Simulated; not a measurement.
# The band structure of Sn, by shell

Sn, cubic, space group Fd3̄m (No. 227), a = 6.467 Å. Calculated with the PBE functional and spin–orbit coupling (a plane-wave cutoff of 420 eV and 8 × 8 × 8 k-points). The size of the dots shows how much of each state lies on each shell, as shares of the weight projected on atoms.

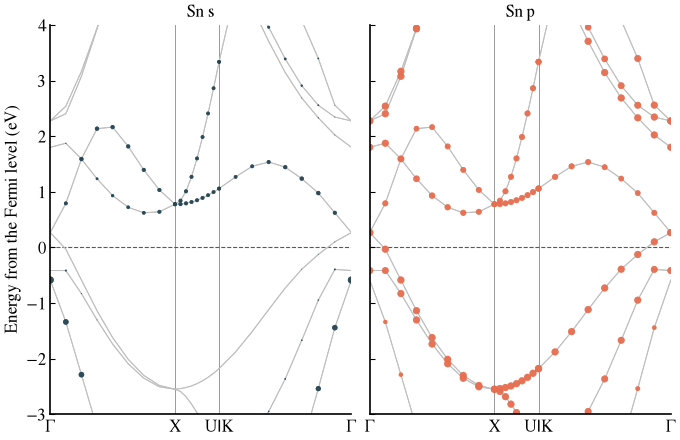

Within 0.3 eV of the Fermi level the states on these lines have 100 % of their weight on Sn p.

Run time: 4.6 s on 4 threads of AMD EPYC 9B14 (Zen 4), shared host (SCF and bands, PBE, spin-orbit, Sn, 2 atoms, k-mesh 8×8×8, cutoff 420 eV).
